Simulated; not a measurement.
# In_Li (+1) in a 54-atom cell of LiF (Fm-3m), part 2 of 2

Wanted: the geometry of In_Li at charge +1 in LiF (Fm-3m), and the states that it brings. We take a cell of 54 host atoms with 1 Li taken out and 1 In put in.

Plane-wave PAW DFT, PBEsol; relaxation and single points of a defect supercell at fixed charge in a uniform background.

So far: The starting structure; Relaxing the atoms, PBEsol.

## (3) Single point on the relaxed structure

Level of this step: plane-wave PAW DFT, PBEsol; single point of a charged defect supercell on the structure relaxed with PBEsol; PAW set soft_1.

Defect states can disperse in a cell of this size, so the energy is taken again at a 2×2×2 shifted mesh, on the relaxed structure. This run also reports how far each state near the gap is spread, and the spin density at the nuclei.

The sampling is now a 2×2×2 shifted mesh.

The input, qp1_M1.point/input.yaml:

```yaml
crystal:
  checkpoint: "../qp1_M1.relax.run"
  host: checkpoint
total_charge: 1
basis:
  ecutwfc: 420
  xc_grid: 2
hamiltonian:
  xc: pbesol
  pseudopotentials: { kind: paw, paw: { folder: soft_1 }, xc_functional: pbe }
kpoints:
  mp_grid: { grid: [2, 2, 2], shift: [0.5, 0.5, 0.5] }
magnetization:
  spin_polarized: true
  initial_magnetization: 1
  spin_locking: { lock_magnetization: hard }
scf:
  occupations: { method: fermi_dirac, width: 0.01 }
  max_iter: 100
output:
  forces: true
  eigenvalues: true
  charged_corrections:
    epsilon: 2.09
    static_epsilon: 9.46
    defect_position: [0.666667, 0.666667, 0.333333]
  eigenstates: { localisation: true }
  populations: true
  efg: {}
  band_densities: [{ bands: [v1, v1] }, { bands: [c1, c1] }]
  write_density: true
  write_potential: true
  volumetric_format: npy
  elf: true
checkpoint:
  read: "../qp1_M1.relax.run"
  write: "../qp1_M1.point.run"
  compress: false
  write_wavefunctions: false
  write_every: 100000
```

The run is started by

```sh
> dft run input.yaml --threads 4 --pin off --max-ram 7536MiB --backend cpu --events-out ev --progress --plain --runs-dir out
```

Numbers of over 12 decimals in the logs are rounded to 6 here.

The log of the run:

```text
[...]
crystal.checkpoint: the structure is that of <dir>, a `relax` run, at its step 5: its result, under pbesol at a charge of 1 e; 54 atoms read, 0 with a starting moment; crystal.structure_sha256 for this input is
In: output.efg is read without spin–orbit coupling, which moves field gradients at and beside such atoms by some per cent and up to a factor of two; PAW files take it under magnetization.noncollinear and magnetization.spin_orbit
[...]
Crystal: 54 atoms, lattice volume = 434.138 Å³
Basis set: ecut = 420 eV, 8441 PW (Γ), exchange–correlation on 120×120×120 points (8 copies of the dense FFT grid, shifted against one another)
Bands: 194, of which v1, the nominal top of the filled ones, is band 140 counted from 1 (139 counted from 0)
Symmetry: 1 space group operations
[...]
k-points: 4 of 8 (time reversal used)
[...]
Starting moments: Σ|m| = 1 μB on 54 of 54 sites; this step starts from the density that it was given
[...]
SCF iter   6: F=-32499.731005 eV  HF=-32499.731005 eV  |F-HF|=2.16e-8  |Δ(HF+E_count)|=   2.07e-8  Δρ=1.79e-6 (↑1.79e-6 ↓1.71e-6)  dr2=3.46e-8  dr2_m=4.15e-10  M=1.000 μB ∫|m|=1.064 μB  ethr=3.58e-11  ⟨swp⟩=6.4  Hψ=6495  notcnv=0
SCF 1 converged in 6 iterations: F = -32499.731005 eV  dr2 = 3.46e-8
[...]
SCF converged after 6 iterations
Stability checked in part: among states of this total moment the steps that led to this state did not find it unstable. No probe was made; neither looks for a lower state of another moment (fixed_total_moment; see scf.lower_state_search)
Magnetization: 1.0000 μB (140.0000 up, 139.0000 down)
Absolute magnetization: 1.0347 μB (∫|ρ↑−ρ↓|, with the PAW one-centre terms)
[...]
Per-site moments (μB) at R_I (Å): [(0.00143741, 0.773190), (0.000753514, 0.792429), (6.674070151039859e-5, 0.825202), [... 51 left out ...]
Free energy (F): -32499.731005 eV
[...]
Internal energy: -32499.731005 eV  (E = F + TS)
E sigma→0 (E₀):  -32499.731005 eV
Fermi energy:    6.739724 (↑ 8.540313, ↓ 4.279493) eV
[...]
--- Forces (eV/Å), atoms counted from 1 ---
  atom   1  Li     0.00137183     0.00014426    -0.00324688
  atom   2  F     -0.00149873    -0.00141417     0.00079487
  [... 18 atoms left out ...]
  atom  21  Li    -0.00709572     0.00669981    -0.00006612
  [... 6 atoms left out ...]
  atom  28  F      0.01736344     0.02292652    -0.01549854
  [... 3 atoms left out ...]
  atom  32  F     -0.00063226    -0.01791922     0.02155556
  atom  33  Li     0.00098077     0.00651460     0.00650788
  atom  34  F      0.01869862     0.00147098    -0.01874979
  [... 9 atoms left out ...]
  atom  44  F     -0.01688511    -0.00084492     0.01673745
  [... 1 atom left out ...]
  atom  46  F      0.00094928     0.01706676    -0.02383440
  [... 2 atoms left out ...]
  atom  49  Li     0.00457955     0.00568276     0.00179284
  atom  50  F     -0.01663347    -0.02267571     0.01716736
  atom  51  In    -0.00087328    -0.00005751     0.00187552
  [... 3 atoms left out ...]
  max |Σ_I F_I| component: 3.61e-7 eV/Å
--- PAW observables at the nuclei: V_zz in 10²¹ V/m², potentials from the cell's mean, atoms counted from 1 ---
  [... 40 lines on atoms farther from the defect left out ...]
  atom  21  Li V_zz =    +0.094137   η = 0.1490   by run symmetry: allowed
            electrostatic potential = -167.487246 V   contact ρ = 93.014025 e/Å³   contact ρ_s (e/Å³): all electrons +0.008838, valence +0.008743
  [... 12 lines on atoms farther from the defect left out ...]
  atom  28  F  V_zz =    +3.111304   η = 0.0028   by run symmetry: allowed
[...]
atom  32  F  V_zz =    +3.114442   η = 0.0013   by run symmetry: allowed
[...]
atom  33  Li V_zz =    +0.092432   η = 0.2177   by run symmetry: allowed
[...]
atom  34  F  V_zz =    +3.117346   η = 0.0022   by run symmetry: allowed
[...]
atom  44  F  V_zz =    +3.114506   η = 0.0028   by run symmetry: allowed
[...]
atom  46  F  V_zz =    +3.114665   η = 0.0012   by run symmetry: allowed
[...]
atom  49  Li V_zz =    +0.093732   η = 0.1616   by run symmetry: allowed
[...]
atom  50  F  V_zz =    +3.115658   η = 0.0022   by run symmetry: allowed
[...]
atom  51  In V_zz =    +0.203644   η = 0.9369   by run symmetry: allowed
[...]
--- Charged-cell corrections in eV (Makov–Payne, q = +1.000 e, ε = 2.090 of the electrons, 9.460 with the ions) ---
[...]
E_corr1          = +1.314032  (monopole, q²α_M/2εL)
  F Makov-Payne    = n/a  (the rows are of the electrons' constant alone; dft place-levels tells what screens the charge)
[...]
--- Band table (eV; the first three rows and the last of 8) ---
[...]
[... further k-points left out ...]
--- Löwdin populations: 54 sites ---
  site symbol       q [e]    m [muB]
     0     Li      2.2158     0.0015
     1      F      7.7174     0.0012
  [... 18 atoms left out ...]
    20     Li      2.2125     0.0076
  [... 6 atoms left out ...]
    27      F      7.6061     0.0540
  [... 3 atoms left out ...]
    31      F      7.6061     0.0538
    32     Li      2.2126     0.0076
    33      F      7.6060     0.0539
  [... 9 atoms left out ...]
    43      F      7.6061     0.0539
  [... 1 atom left out ...]
    45      F      7.6061     0.0539
  [... 2 atoms left out ...]
    48     Li      2.2126     0.0077
    49      F      7.6062     0.0537
    50     In     12.2246     0.5360
  [... 3 atoms left out ...]
  spilling = 0.005537 (of n_electrons = 279.000000)
--- Band densities, each state counted as filled ---
  window                                       electrons  max residual (eV)  cut levels
  bands: [v1, v1]                    1.000000 + 1.000000             2.8e-4           0
  bands: [c1, c1]                    1.000000 + 1.000000             3.1e-4           0
```

The job ended after 63 s (4 threads of Arm Neoverse V1, shared host; peak memory 2 GiB).

Under PBEsol at a 2×2×2 shifted mesh the largest force component on this structure is 0.02 eV/Å.

States next to the filling edge at the first k-point, on the run's own zero (eigenstates.tsv). The participation number counts the atoms that a state is spread over, of 54; bands count from 0.

```
spin  band  energy (eV)  occupation  participation  largest share on  share
down   133        1.487        1.00           16.8               F30   0.12
down   134        1.488        1.00           16.7                F8   0.11
down   135        1.534        1.00           19.5                F4   0.09
down   136        1.535        1.00           19.5               F42   0.08
down   137        1.614        1.00           24.8               F26   0.06
down   138        1.615        1.00           24.3               F52   0.06
down   139        6.930        0.00            5.7              In51   0.37
down   140       10.851        0.00           16.9              In51   0.18
down   141       11.010        0.00           12.4              In51   0.22
down   142       11.042        0.00           12.6              In51   0.21
down   143       11.600        0.00           48.8                F6   0.04
  up   134        1.479        1.00           21.1               F20   0.06
  up   135        1.528        1.00           18.6                F2   0.08
  up   136        1.528        1.00           18.6               F42   0.09
  up   137        1.606        1.00           23.9               F26   0.06
  up   138        1.607        1.00           23.5               F52   0.07
  up   139        6.465        1.00            5.7              In51   0.37
  up   140       10.549        0.00           13.5              In51   0.21
  up   141       10.659        0.00           10.9              In51   0.24
  up   142       10.694        0.00           11.1              In51   0.24
  up   143       11.563        0.00           48.8                F6   0.04
  up   144       12.288        0.00           38.9               F26   0.04
```

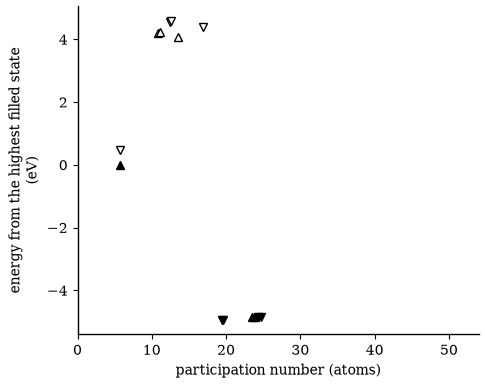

States next to the filling edge at the first k-point: energy against spread. Filled marks are occupied, open marks empty; triangles up and down are the spins.

Under PBEsol at the first k-point of a 2×2×2 shifted mesh, the highest filled state is spin up, spread over 6 of 54 atoms, and the lowest empty one, 0.46 eV above it, is spin down, spread over 6 of 54 atoms.

Löwdin populations of the atoms near the centre, and their excess over far atoms of the same element, which can also hold differences between inequivalent host sites (the log counts sites from 0):

```csv
atom,distance from the centre (Å),electrons,excess
In51,0.00,12.225,-
F32,2.19,7.606,-0.111
F28,2.19,7.606,-0.111
F34,2.19,7.606,-0.111
F44,2.19,7.606,-0.111
F50,2.19,7.606,-0.111
F46,2.20,7.606,-0.111
Li33,2.95,2.213,-0.004
```

The largest moments in the atoms' spheres: In51 0.17, F28 0.06, F46 0.06, F34 0.06, F44 0.06, F32 0.06 μB.

Isotropic hyperfine couplings from the contact spin densities (Fermi contact term with core polarisation, no dipolar part), the largest:

```csv
atom,isotope,distance from the centre (Å),contact spin density (e/Å³),A (MHz)
In51,115In,0.00,98.4,14366.6
F28,19F,2.19,1.19,744.8
F46,19F,2.20,1.19,743.0
F34,19F,2.19,1.19,742.7
F44,19F,2.19,1.19,742.5
F32,19F,2.19,1.19,742.1
F50,19F,2.19,1.19,739.8
F30,19F,3.45,0.0399,24.9
F54,19F,3.45,0.0393,24.5
F40,19F,3.45,0.0392,24.4
```

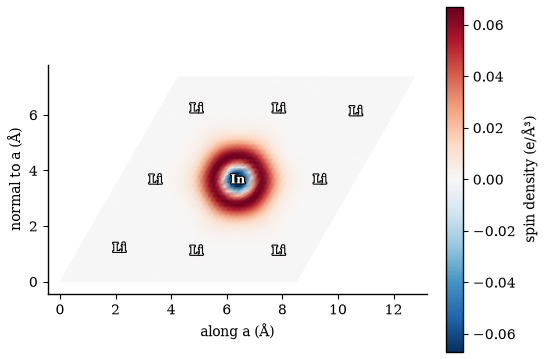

Spin density in the ac plane at fractional y = 0.667, through the centre, with atoms of Li and In within 0.45 Å of it.

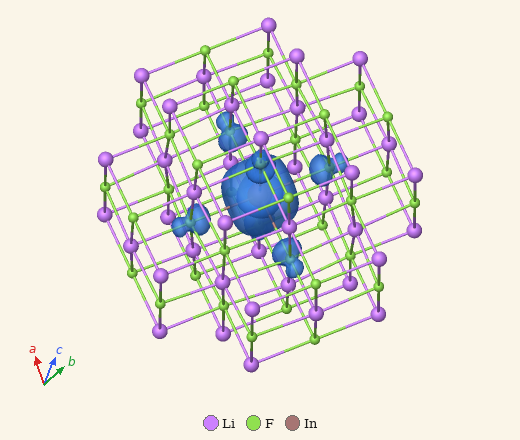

Surfaces of spin density = ±0.044 e/Å³, which hold about 50 % of the integral of its size. The two colours are the two signs. Atoms within 5.5 Å of the centre are drawn.

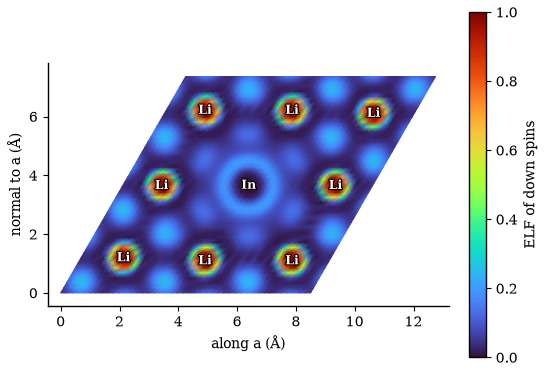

ELF of down spins in the ac plane at fractional y = 0.667, through the centre, with atoms of Li and In within 0.45 Å of it. It is the smooth field of the valence electrons, not physical close to the nuclei.

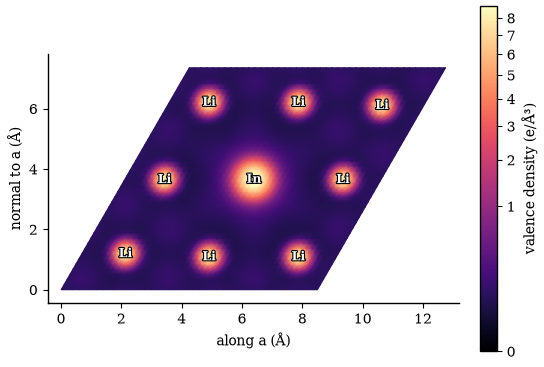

Valence density in the ac plane at fractional y = 0.667, through the centre, with atoms of Li and In within 0.45 Å of it. It is the smooth field of the valence electrons, not physical close to the nuclei. The colour scale is stretched toward low values.

From the caveats of place-levels on the PBEsol run of this state at a 2×2×2 shifted mesh, each cut to its opening words:

- charge +1 (1 μB): its alignment with the host at atomic sites is doubtful: the cell is too small to show whether the defect's potential has decayed: take a larger one

## (4) Summary of results

- charge: +1
- total moment: 1.00 μB, locked in the input
- energy gained in the first finished relaxation of this state as set up: 2.84 eV, from the randomly displaced start
- largest displacement from the ideal sites: 0.19 Å
- neighbours of In51: F 2.19, F 2.19, F 2.19, F 2.19, F 2.19, F 2.19 Å
- correction by place-levels, image charge and alignment (PBEsol): 0.92 eV
- move of In51 off its site: 0.00 Å
- highest filled state at the first k-point: spin up, spread over 6 of 54 atoms
- lowest empty state at the first k-point: 0.46 eV above it, spin down, spread over 6 of 54 atoms
- largest contact hyperfine coupling: 14367 MHz (115In, In51)

At charge +1 the cell relaxes by 2.84 eV from its start (a figure that depends in part on that start) in its first finished relaxation; after the last one (PBEsol) atoms stand up to 0.19 Å from the ideal sites; at the first k-point the highest filled state is spread over 6 of 54 atoms and the lowest empty one lies 0.46 eV above it. place-levels (PBEsol) holds charge +1 at 1 μB, and puts (+2/+1) at 4.52 eV and (+1/0) at 4.64 eV above the valence top, with a gap of 9.06 eV. The energy fell by 2.842 eV from the randomly displaced start; against the sites as typed, F28 ends farthest off, by 0.19 Å, once the mean shift is taken out. Against a neutral run at the same places, place-levels reads the difference in charge as narrow (1.12 Å where it is widest against the cell, wide from 1.20 Å); the carrier so read can be that of either run. Limits: the images are only 8.5 Å apart; PBEsol makes the gap too small and tends to spread out bound carriers; spin–orbit coupling, which can matter with heavy atoms, is left out.

[Logs are printed without paths, hosts, clocks, repeated set-up lines and the standing remarks that a program may print on its own settings, such as how far it seeks lower states.]

[Hosts, paths, dates, database ids (printed as entryN), source tags and the programs' standing remarks are cut or masked in the printed files.]

[A defect's name tells the site on which it was built; relaxed atoms can leave that site.]

[For some hosts the program warned that the k-mesh of the response run may be too coarse for force constants and the static dielectric constant; such warnings are not shown here.]
